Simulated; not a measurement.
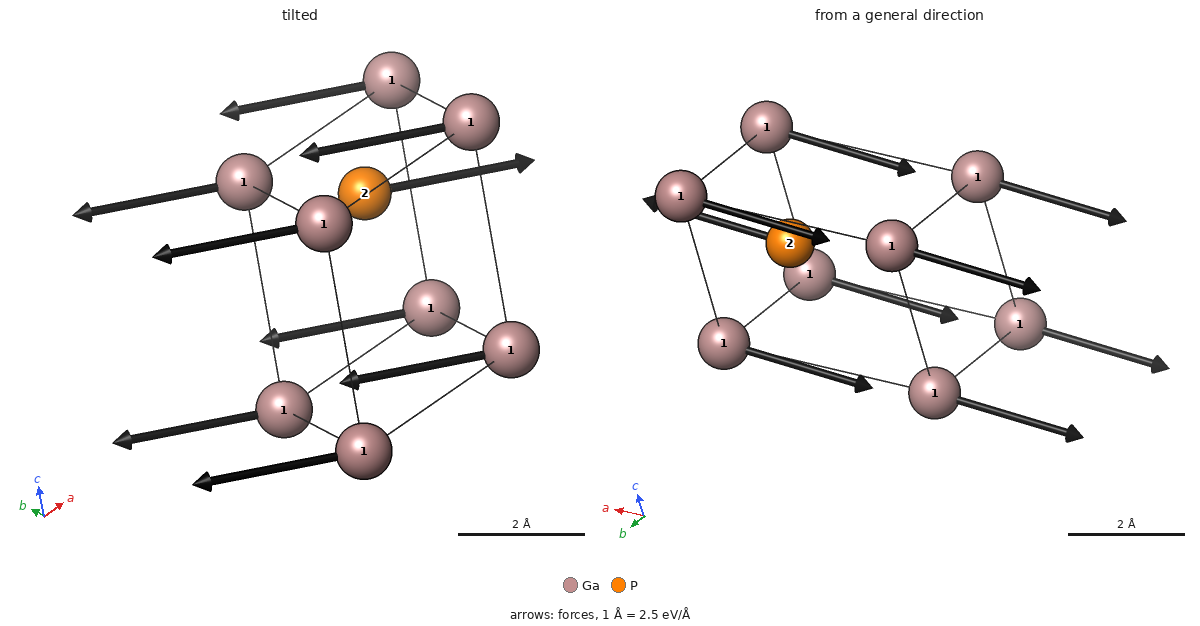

View slightly off an axis and from a general direction, drawn as a spheres-only model. One simulation cell is outlined, and atoms on its boundary appear in each equivalent place. The arrows are the computed forces on the atoms.

System: GaP. Method: DFT PBE, scalar-relativistic, plane waves, PAW; plane waves up to 420 eV, an 8×8×8 sampling of the Brillouin zone, Gaussian smearing of 0.05 eV, no spin polarisation.

Is this an equilibrium geometry?

No. The atoms still feel forces of up to about 6.1 eV/Å, far above a usual threshold of 0.01 to 0.03 eV/Å.

Which atom is furthest from force balance?

Ga1 and P2, about 6.1 eV/Å.

The cell started as a structure as deposited in the Crystallography Open Database. The cell was then strained or its atoms displaced on purpose. A calculation with the program used it as input.

Timing: the PBE single point behind this (2 atoms in its input) took 8.1 s of wall time on one thread of Intel Xeon Platinum 8488C (Sapphire Rapids), with a peak memory of 0.5 GiB. The host was shared with other jobs. The program was a development build.
